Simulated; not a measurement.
**Preparing Ga2O3 (C2/m) as a host crystal**

Aim: the runs on the perfect crystal Ga2O3 (C2/m) that a defect calculation needs first.

Program: an electronic-structure code. Level of theory: plane-wave PAW DFT, PBE; relaxation of the defect-free supercell from random displacements, a test of the host's stability; PAW set soft_1. Results are calculated unless marked as measured.

## (1) The starting structure

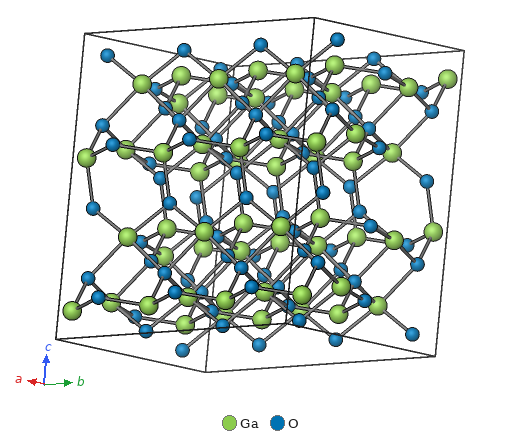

The cell as given, slightly off an axis (gallium green, oxygen blue). Some periodic images of atoms are drawn too.

The cell holds 120 atoms: 48 Ga and 72 O. Cell: a = 12.456 Å, b = 9.250 Å, c = 11.754 Å, α = 90.0°, β = 103.7°, γ = 90.0°.

## (2) Defect free supercell relaxed from displaced atoms

The input displaces the atoms at random before the relaxation, so that it can leave a symmetric saddle if there is one.

pristine.rattled/input.yaml

```yaml
crystal:
  lattice:
    - [12.4559542285, 0.0, 0.0134557017]
    - [0.0, 9.2496621842, 0.0]
    - [-2.7954364898, 0.0, 11.4171551512]
  atoms:
    - { symbol: Ga, position: [0.3415090591, 0.0, 0.3429038664] }
    - { symbol: Ga, position: [0.8415090591, 0.1666666667, 0.3429038664] }
    - { symbol: Ga, position: [0.1584909409, 0.1666666667, 0.1570961336] }
    - { symbol: Ga, position: [0.6584909409, 0.0, 0.1570961336] }
    - { symbol: Ga, position: [0.4100914822, 0.1666666667, 0.1026311576] }
    - { symbol: Ga, position: [0.9100914822, 0.0, 0.1026311576] }
    - { symbol: Ga, position: [0.0899085178, 0.0, 0.3973688424] }
    - { symbol: Ga, position: [0.5899085178, 0.1666666667, 0.3973688424] }
    - { symbol: O, position: [0.0040000826, 0.1666666667, 0.3716554877] }
    - { symbol: O, position: [0.5040000826, 0.0, 0.3716554877] }
    - { symbol: O, position: [0.4959999174, 0.0, 0.1283445123] }
    - { symbol: O, position: [0.9959999174, 0.1666666667, 0.1283445123] }
    - { symbol: O, position: [0.3263076893, 0.1666666667, 0.2178350308] }
    - { symbol: O, position: [0.8263076893, 0.0, 0.2178350308] }
    - { symbol: O, position: [0.1736923107, 0.0, 0.2821649692] }
    - { symbol: O, position: [0.6736923107, 0.1666666667, 0.2821649692] }
    - { symbol: O, position: [0.1634951112, 0.0, 0.0545787915] }
    - { symbol: O, position: [0.6634951112, 0.1666666667, 0.0545787915] }
    - { symbol: O, position: [0.3365048888, 0.1666666667, 0.4454212085] }
    - { symbol: O, position: [0.8365048888, 0.0, 0.4454212085] }
    - { symbol: Ga, position: [0.3415090591, 0.0, 0.8429038664] }
    - { symbol: Ga, position: [0.8415090591, 0.1666666667, 0.8429038664] }
    - { symbol: Ga, position: [0.1584909409, 0.1666666667, 0.6570961336] }
    - { symbol: Ga, position: [0.6584909409, 0.0, 0.6570961336] }
    - { symbol: Ga, position: [0.4100914822, 0.1666666667, 0.6026311576] }
    - { symbol: Ga, position: [0.9100914822, 0.0, 0.6026311576] }
    - { symbol: Ga, position: [0.0899085178, 0.0, 0.8973688424] }
    - { symbol: Ga, position: [0.5899085178, 0.1666666667, 0.8973688424] }
    - { symbol: O, position: [0.0040000826, 0.1666666667, 0.8716554877] }
    - { symbol: O, position: [0.5040000826, 0.0, 0.8716554877] }
[... 84 atom lines left out ...]
    - { symbol: O, position: [0.1736923107, 0.6666666667, 0.7821649692] }
    - { symbol: O, position: [0.6736923107, 0.8333333333, 0.7821649692] }
    - { symbol: O, position: [0.1634951112, 0.6666666667, 0.5545787915] }
    - { symbol: O, position: [0.6634951112, 0.8333333333, 0.5545787915] }
    - { symbol: O, position: [0.3365048888, 0.8333333333, 0.9454212085] }
    - { symbol: O, position: [0.8365048888, 0.6666666667, 0.9454212085] }
basis:
  ecutwfc: 420
  xc_grid: 2
hamiltonian:
  xc: pbe
  pseudopotentials: { kind: paw, paw: { folder: soft_1 } }
kpoints:
  mp_grid: { grid: [1, 1, 1] }
scf:
  occupations: { method: fermi_dirac, width: 0.01 }
  max_iter: 100
  lower_state_search: "off"
output:
  forces: true
relax:
  f_tol: 0.015
  max_steps: 120
  random_displacement: { amplitude: 0.06, seed: 4458 }
checkpoint:
  write: "../pristine.rattled.run"
  compress: false
  write_wavefunctions: false
  write_every: 100000
```

Launch:

```console
$ dft run input.yaml --threads 8 --pin off --max-ram 15073MiB --backend cpu --events-out ev --progress --plain --runs-dir out
```

Numbers of over 12 decimals in the logs are rounded to 6 here.

The program printed:

```text
[... repeated set-up lines and file paths are left out, and long positions are rounded to six places ...]
Engine: dft, x86_64-unknown-linux-gnu
Pseudopotentials: kind: paw
Pseudopotential: Ga, paw, valence charge 13, recommended cutoff 420 eV (normal), soft_1/Ga.paw
Pseudopotential: O, paw, valence charge 6, recommended cutoff 420 eV (normal), soft_1/O.paw
Functional definition: PBE
  parameter kappa = 0.804
  parameter beta = 0.066725
  exchange = pbe_x(kappa = kappa, mu = beta*pi^2/3)
  correlation = pbe_c(beta = beta)
Crystal: 120 atoms, lattice volume = 1315.757 Å³
Basis set: ecut = 420 eV, 25765 PW (Γ), exchange–correlation on 180×128×160 points (8 copies of the dense FFT grid, shifted against one another)
Bands: 648, of which v1, the nominal top of the filled ones, is band 528 counted from 1 (527 counted from 0)
Symmetry: 1 space group operations
k-points: 1
Non-local potential: Ga, projectors of the file, l = 0: 2, l = 1: 2, l = 2: 3, l = 3: 1
Non-local potential: O, projectors of the file, l = 0: 2, l = 1: 2, l = 2: 1
PAW form: soft (Blöchl's): semilocal exchange-correlation on the pseudo side does not see the compensation charge
PAW one-centre angular grid: Ga, 590 points (default); XC on 64 Gauss nodes
PAW one-centre angular grid: O, 110 points (default); XC on 64 Gauss nodes
Initial density: superposition of atomic densities (chi_scale 0.1, normalization cell, long waves kept (reshape's long-wave potential 0.11 eV rms))
Initial wavefunctions: pseudopotential atomic-orbital guess
Functional: x = pbe(κ = 0.804, μ = 0.219515), c = pbe(β = 0.066725)
SCF iter   1: F=—  HF=-222506.243013 eV  |F-HF|=—  |Δ(HF+E_count)|=         —  Δρ=1.19e-1  dr2=9.00e1  ethr=3.10e-3  ⟨swp⟩=4.0  Hψ=1963  notcnv=0  defer=42
preconditioner: auto → Resta (q_TF=auto, 2.630 Å⁻¹)  ε∞=4.2  [insulator: Δε(μ)=2.347 eV  Ē_g=18.465 eV  σ=0.010 eV  W_gap=1.00  n_scr=398 (ndim 8)  ℏωp=33.3 eV  f_vac=0.000  D(μ)=0.00/eV (n_scr^D=0)  ε∞_Penn≈4.2]
SCF iter   2: F=—  HF=-222484.546225 eV  |F-HF|=—  |Δ(HF+E_count)|=    2.17e1  Δρ=5.47e-2  dr2=2.14e1  ethr=3.10e-3  ⟨swp⟩=2.0  Hψ=1209  notcnv=0  defer=113
SCF iter   3: F=—  HF=-222477.939169 eV  |F-HF|=—  |Δ(HF+E_count)|=    6.61e0  Δρ=1.64e-2  dr2=2.20e0  ethr=2.03e-3  ⟨swp⟩=2.0  Hψ=998  notcnv=0  defer=113
SCF iter   4: F=—  HF=-222476.481647 eV  |F-HF|=—  |Δ(HF+E_count)|=    1.46e0  Δρ=4.69e-3  dr2=2.19e-1  ethr=2.09e-4  ⟨swp⟩=2.0  Hψ=1209  notcnv=0  defer=113
SCF iter   5: F=—  HF=-222476.703392 eV  |F-HF|=—  |Δ(HF+E_count)|=   2.22e-1  Δρ=1.41e-3  dr2=2.02e-2  ethr=2.08e-5  ⟨swp⟩=3.0  Hψ=1062  notcnv=0  defer=113
SCF iter   6: F=—  HF=-222476.720074 eV  |F-HF|=—  |Δ(HF+E_count)|=   1.67e-2  Δρ=3.75e-4  dr2=1.38e-3  ethr=1.92e-6  ⟨swp⟩=2.0  Hψ=998  notcnv=0  defer=113
SCF iter   7: F=—  HF=-222476.722434 eV  |F-HF|=—  |Δ(HF+E_count)|=   2.36e-3  Δρ=2.00e-4  dr2=3.70e-4  ethr=1.31e-7  ⟨swp⟩=2.0  Hψ=1063  notcnv=0  defer=113
SCF iter   8: F=—  HF=-222476.722568 eV  |F-HF|=—  |Δ(HF+E_count)|=   1.33e-4  Δρ=4.95e-5  dr2=3.60e-5  ethr=3.51e-8  ⟨swp⟩=2.0  Hψ=1005  notcnv=0  defer=113
SCF iter   9: F=-222476.722612 eV  HF=-222476.722611 eV  |F-HF|=9.24e-7  |Δ(HF+E_count)|=   4.29e-5  Δρ=1.07e-5  dr2=1.71e-6  ethr=5.33e-10  ⟨swp⟩=4.0  Hψ=2032  notcnv=0
SCF 1 converged in 9 iterations: F = -222476.722612 eV  dr2 = 1.71e-6
  greatest PAW one-centre occupation: 0.998 electrons in one spin orbital (limit 2), on the Ga atom at site 101 (counted from 0), in its partial waves of l = 2
relax step   1: F+E_penalty+E_count = -222476.72261152 eV  Δ(F+E_penalty+E_count) = +0.000e0 eV  max|allowed force component| = 2.028e0 eV/Å  Δτ_max = 0.0000 Å  (9 SCF iters, dr2 threshold 5.63e-6 eV, accepted)
[... the SCF cycles and remarks between the steps are left out from here to the last step ...]
relax step   2: F+E_penalty+E_count = -222479.25919157 eV  Δ(F+E_penalty+E_count) = -2.537e0 eV  max|allowed force component| = 1.257e0 eV/Å  Δτ_max = 0.0760 Å  (6 SCF iters, dr2 threshold 1.00e-4 eV, accepted)
relax step   3: F+E_penalty+E_count = -222480.31582988 eV  Δ(F+E_penalty+E_count) = -1.057e0 eV  max|allowed force component| = 4.069e-2 eV/Å  Δτ_max = 0.0719 Å  (6 SCF iters, dr2 threshold 9.87e-5 eV, accepted)
relax step   4: F+E_penalty+E_count = -222480.31586464 eV  Δ(F+E_penalty+E_count) = -3.476e-5 eV  max|allowed force component| = 4.151e-2 eV/Å  Δτ_max = 0.0000 Å  (5 SCF iters, accepted)
SCF iter   1: F=—  HF=-222480.315478 eV  |F-HF|=—  |Δ(HF+E_count)|=         —  Δρ=1.01e-3  dr2=4.29e-3  ethr=5.60e-6  ⟨swp⟩=2.0  Hψ=1288  notcnv=0  defer=113
SCF iter   2: F=—  HF=-222480.314496 eV  |F-HF|=—  |Δ(HF+E_count)|=   9.82e-4  Δρ=4.91e-4  dr2=1.02e-3  ethr=4.06e-7  ⟨swp⟩=2.0  Hψ=986  notcnv=0  defer=113
SCF iter   3: F=—  HF=-222480.314545 eV  |F-HF|=—  |Δ(HF+E_count)|=   4.87e-5  Δρ=8.51e-5  dr2=7.52e-5  ethr=9.69e-8  ⟨swp⟩=2.0  Hψ=982  notcnv=0  defer=113
SCF iter   4: F=—  HF=-222480.317566 eV  |F-HF|=—  |Δ(HF+E_count)|=   3.02e-3  Δρ=3.67e-5  dr2=1.58e-5  ethr=7.12e-9  ⟨swp⟩=2.0  Hψ=1063  notcnv=0  defer=113
SCF iter   5: F=—  HF=-222480.317567 eV  |F-HF|=—  |Δ(HF+E_count)|=   9.21e-7  Δρ=1.67e-5  dr2=3.15e-6  ethr=1.50e-9  ⟨swp⟩=2.0  Hψ=751  notcnv=0  defer=113
SCF iter   6: F=—  HF=-222480.317567 eV  |F-HF|=—  |Δ(HF+E_count)|=   3.52e-7  Δρ=4.94e-6  dr2=3.14e-7  ethr=2.98e-10  ⟨swp⟩=2.0  Hψ=1059  notcnv=0  defer=113
SCF iter   7: F=-222480.317567 eV  HF=-222480.317567 eV  |F-HF|=1.86e-9  |Δ(HF+E_count)|=   1.74e-8  Δρ=1.21e-6  dr2=2.23e-8  ethr=9.47e-12  ⟨swp⟩=3.0  Hψ=1708  notcnv=0
SCF 5 converged in 7 iterations: F = -222480.317567 eV  dr2 = 2.23e-8
relax step   5: F+E_penalty+E_count = -222480.31756729 eV  Δ(F+E_penalty+E_count) = -1.703e-3 eV  max|allowed force component| = 2.005e-3 eV/Å  Δτ_max = 0.0069 Å  (7 SCF iters, accepted)
SCF converged after 7 iterations
Free energy (F): -222480.317567 eV
Harris-Foulkes:  -222480.317567 eV  (|F-HF|=1.86e-9)
Internal energy: -222480.317567 eV  (E = F + TS)
E sigma→0 (E₀):  -222480.317567 eV
Fermi energy:    8.544375 eV
--- Per-component energies (eV) ---
  E_band       = -1780.855329
  E_kinetic    = 17499.741842
  E_local      = -85960.000331  (includes V_loc(G=0)·N_el)
  E_nonlocal   = -389.533631
  E_hartree    = 49854.939106
  E_xc         = -8103.147815
  E_vxc        = -9164.408929  (∫ρ·V_xc dr)
  E_paw        = -107784.389165  (= ΣΔE_a)
  E_vpaw       = -23476.576522  (= ΣTr[D̂ρ^β])
  E_aug_tail   = 0.046111  (compensation charges beyond the density's cutoff)
  E_ewald      = -87597.973684
  E_smearing   = -0.000000  (= −TS)
  E_closure    = 0.000000  (closes the sum)
[...]
atom  28  Ga     0.00040919    -0.00009256     0.00041658
  atom  29  O      0.00001361     0.00046967     0.00057259
  atom  30  O      0.00154297    -0.00041989     0.00008160
  atom  31  O     -0.00017756     0.00031751     0.00001851
  atom  32  O      0.00037756     0.00025919    -0.00107991
  atom  33  O     -0.00090209    -0.00029189     0.00112394
  atom  34  O     -0.00008230     0.00071648     0.00025115
  atom  35  O     -0.00010119     0.00034412     0.00114290
  atom  36  O      0.00032420    -0.00025486     0.00024566
  atom  37  O      0.00038111     0.00003742     0.00024517
  atom  38  O     -0.00046086    -0.00002893     0.00036056
  atom  39  O      0.00035232    -0.00074573    -0.00040853
  atom  40  O      0.00037196     0.00010965    -0.00027219
[...]
atom 109  O     -0.00019436    -0.00015663     0.00075730
  atom 110  O      0.00048737     0.00026560     0.00092536
  atom 111  O      0.00038376     0.00005588     0.00004101
  atom 112  O     -0.00000794    -0.00028330    -0.00096301
  atom 113  O      0.00008172     0.00150877     0.00077442
  atom 114  O     -0.00026257     0.00006922     0.00058052
  atom 115  O     -0.00068640    -0.00004674     0.00026788
  atom 116  O      0.00062773    -0.00056505     0.00035697
  atom 117  O     -0.00005446    -0.00088930     0.00009989
  atom 118  O      0.00023007     0.00003298    -0.00011196
  atom 119  O      0.00069159    -0.00016418     0.00056641
  atom 120  O      0.00064397     0.00032163    -0.00023851
  max |Σ_I F_I| component: 2.91e-5 eV/Å
--- Relaxed structure (5 steps of the walk, 5 accepted, 0 SCFs on fresh bases) ---
  F+E_penalty+E_count = -222480.31756729 eV   max|allowed force component| = 2.005e-3 eV/Å
  atoms:
    - { symbol: Ga, position: [0.341403, 0.000342, 0.342796] }
    - { symbol: Ga, position: [0.841404, 0.167077, 0.342789] }
    - { symbol: Ga, position: [0.158417, 0.167045, 0.156884] }
    - { symbol: Ga, position: [0.658418, 0.000422, 0.156870] }
    - { symbol: Ga, position: [0.410147, 0.167086, 0.102532] }
    - { symbol: Ga, position: [0.910144, 0.000390, 0.102515] }
    - { symbol: Ga, position: [0.089657, 0.000401, 0.397139] }
    - { symbol: Ga, position: [0.589670, 0.167006, 0.397153] }
    - { symbol: O, position: [0.003785, 0.167066, 0.371307] }
    - { symbol: O, position: [0.503783, 0.000344, 0.371329] }
    - { symbol: O, position: [0.496028, 0.000421, 0.128357] }
    - { symbol: O, position: [0.996027, 0.167052, 0.128308] }
    - { symbol: O, position: [0.325933, 0.167055, 0.217310] }
    - { symbol: O, position: [0.825936, 0.000398, 0.217303] }
    - { symbol: O, position: [0.173878, 0.000376, 0.282374] }
    - { symbol: O, position: [0.673887, 0.167055, 0.282378] }
    - { symbol: O, position: [0.162938, 0.000378, 0.054316] }
    - { symbol: O, position: [0.662922, 0.167087, 0.054315] }
    - { symbol: O, position: [0.336877, 0.167012, 0.445361] }
    - { symbol: O, position: [0.836887, 0.000408, 0.445358] }
    - { symbol: Ga, position: [0.341391, 0.000429, 0.842791] }
    - { symbol: Ga, position: [0.841390, 0.167038, 0.842793] }
    - { symbol: Ga, position: [0.158393, 0.167063, 0.656887] }
    - { symbol: Ga, position: [0.658388, 0.000335, 0.656881] }
    - { symbol: Ga, position: [0.410143, 0.167005, 0.602521] }
    - { symbol: Ga, position: [0.910128, 0.000390, 0.602527] }
    - { symbol: Ga, position: [0.089659, 0.000362, 0.897157] }
    - { symbol: Ga, position: [0.589655, 0.167079, 0.897147] }
    - { symbol: O, position: [0.003777, 0.167027, 0.871332] }
    - { symbol: O, position: [0.503766, 0.000418, 0.871335] }
    - { symbol: O, position: [0.496012, 0.000330, 0.628340] }
    - { symbol: O, position: [0.996011, 0.167049, 0.628371] }
    - { symbol: O, position: [0.325928, 0.167047, 0.717294] }
    - { symbol: O, position: [0.825914, 0.000353, 0.717300] }
    - { symbol: O, position: [0.173872, 0.000385, 0.782371] }
    - { symbol: O, position: [0.673863, 0.167043, 0.782369] }
    - { symbol: O, position: [0.162896, 0.000399, 0.554309] }
    - { symbol: O, position: [0.662924, 0.167001, 0.554314] }
    - { symbol: O, position: [0.336884, 0.167093, 0.945369] }
    - { symbol: O, position: [0.836866, 0.000374, 0.945358] }
    - { symbol: Ga, position: [0.341403, 0.333690, 0.342793] }
    - { symbol: Ga, position: [0.841413, 0.500407, 0.342788] }
    - { symbol: Ga, position: [0.158421, 0.500369, 0.156874] }
    - { symbol: Ga, position: [0.658417, 0.333760, 0.156882] }
    - { symbol: Ga, position: [0.410155, 0.500417, 0.102519] }
    - { symbol: Ga, position: [0.910152, 0.333720, 0.102515] }
    - { symbol: Ga, position: [0.089665, 0.333731, 0.397151] }
    - { symbol: Ga, position: [0.589668, 0.500337, 0.397144] }
    - { symbol: O, position: [0.003789, 0.500397, 0.371284] }
    - { symbol: O, position: [0.503787, 0.333675, 0.371331] }
    - { symbol: O, position: [0.496030, 0.333750, 0.128355] }
    - { symbol: O, position: [0.996035, 0.500383, 0.128314] }
    - { symbol: O, position: [0.325939, 0.500391, 0.217302] }
    - { symbol: O, position: [0.825938, 0.333731, 0.217297] }
    - { symbol: O, position: [0.173876, 0.333702, 0.282368] }
    - { symbol: O, position: [0.673887, 0.500385, 0.282377] }
    - { symbol: O, position: [0.162961, 0.333706, 0.054305] }
    - { symbol: O, position: [0.662919, 0.500421, 0.054306] }
    - { symbol: O, position: [0.336877, 0.500338, 0.445365] }
    - { symbol: O, position: [0.836902, 0.333735, 0.445364] }
    - { symbol: Ga, position: [0.341398, 0.333743, 0.842801] }
    - { symbol: Ga, position: [0.841399, 0.500376, 0.842786] }
    - { symbol: Ga, position: [0.158392, 0.500396, 0.656903] }
    - { symbol: Ga, position: [0.658404, 0.333675, 0.656872] }
    - { symbol: Ga, position: [0.410127, 0.500330, 0.602530] }
    - { symbol: Ga, position: [0.910135, 0.333714, 0.602531] }
    - { symbol: Ga, position: [0.089664, 0.333688, 0.897152] }
    - { symbol: Ga, position: [0.589648, 0.500418, 0.897144] }
    - { symbol: O, position: [0.003781, 0.500361, 0.871328] }
    - { symbol: O, position: [0.503783, 0.333746, 0.871325] }
    - { symbol: O, position: [0.496014, 0.333674, 0.628323] }
    - { symbol: O, position: [0.996015, 0.500383, 0.628333] }
[...]
- { symbol: Ga, position: [0.341403, 0.667007, 0.342799] }
    - { symbol: Ga, position: [0.841399, 0.833732, 0.342783] }
    - { symbol: Ga, position: [0.158406, 0.833702, 0.156875] }
    - { symbol: Ga, position: [0.658416, 0.667095, 0.156875] }
    - { symbol: Ga, position: [0.410149, 0.833757, 0.102527] }
    - { symbol: Ga, position: [0.910145, 0.667044, 0.102512] }
    - { symbol: Ga, position: [0.089667, 0.667064, 0.397147] }
    - { symbol: Ga, position: [0.589660, 0.833670, 0.397151] }
[...]
- { symbol: Ga, position: [0.341392, 0.667093, 0.842796] }
    - { symbol: Ga, position: [0.841380, 0.833707, 0.842777] }
    - { symbol: Ga, position: [0.158397, 0.833736, 0.656876] }
    - { symbol: Ga, position: [0.658399, 0.667000, 0.656869] }
    - { symbol: Ga, position: [0.410136, 0.833657, 0.602528] }
    - { symbol: Ga, position: [0.910148, 0.667054, 0.602526] }
    - { symbol: Ga, position: [0.089649, 0.667036, 0.897148] }
    - { symbol: Ga, position: [0.589651, 0.833751, 0.897139] }
    - { symbol: O, position: [0.003772, 0.833704, 0.871327] }
    - { symbol: O, position: [0.503770, 0.667082, 0.871314] }
    - { symbol: O, position: [0.496014, 0.666994, 0.628335] }
    - { symbol: O, position: [0.996015, 0.833729, 0.628365] }
    - { symbol: O, position: [0.325917, 0.833692, 0.717293] }
    - { symbol: O, position: [0.825923, 0.667032, 0.717292] }
    - { symbol: O, position: [0.173870, 0.667051, 0.782375] }
    - { symbol: O, position: [0.673856, 0.833714, 0.782361] }
    - { symbol: O, position: [0.162901, 0.667063, 0.554315] }
    - { symbol: O, position: [0.662911, 0.833670, 0.554312] }
    - { symbol: O, position: [0.336881, 0.833760, 0.945361] }
    - { symbol: O, position: [0.836869, 0.667040, 0.945352] }
```

Run time: 26 s. Hardware: 8 threads of Intel Xeon 6975P-C (Granite Rapids), shared host; peak memory 2.5 GiB; 3 min of CPU time.

The steps of the relaxation:

```csv
step,energy less that of the first step (eV),largest force component (eV/Å)
1,0.0000,2.0280
2,-2.5366,1.2569
3,-3.5932,0.0407
4,-3.5933,0.0415
5,-3.5950,0.0020
```

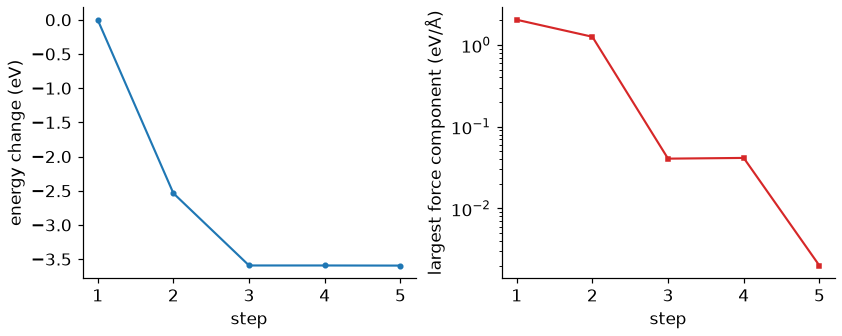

Energy and largest force along the relaxation.

The relaxation ends 30 meV an atom lower than the displaced start, with a largest force component of 0.0020 eV/Å.

## (3) Outcome

```
symmetric supercell less the displaced and relaxed one : 0.000 eV
```

In words: The energy fell by 3.595 eV from the randomly displaced start; against the sites as typed, O37 ends farthest off, by 0.01 Å, once the mean shift is taken out. The displaced cell ends within 0.01 eV of the symmetric one, so no lower structure shows in this supercell. All at zero temperature.

[Logs are printed without paths, hosts, clocks, repeated set-up lines and the standing remarks that a program may print on its own settings, such as how far it seeks lower states.]

[Hosts, paths, dates, database ids (printed as entryN), source tags and the programs' standing remarks are cut or masked in the printed files.]

[Runs of the host that timed out are not shown.]

[For some hosts the program warned that the k-mesh of the response run may be too coarse for force constants and the static dielectric constant; such warnings are not always shown.]
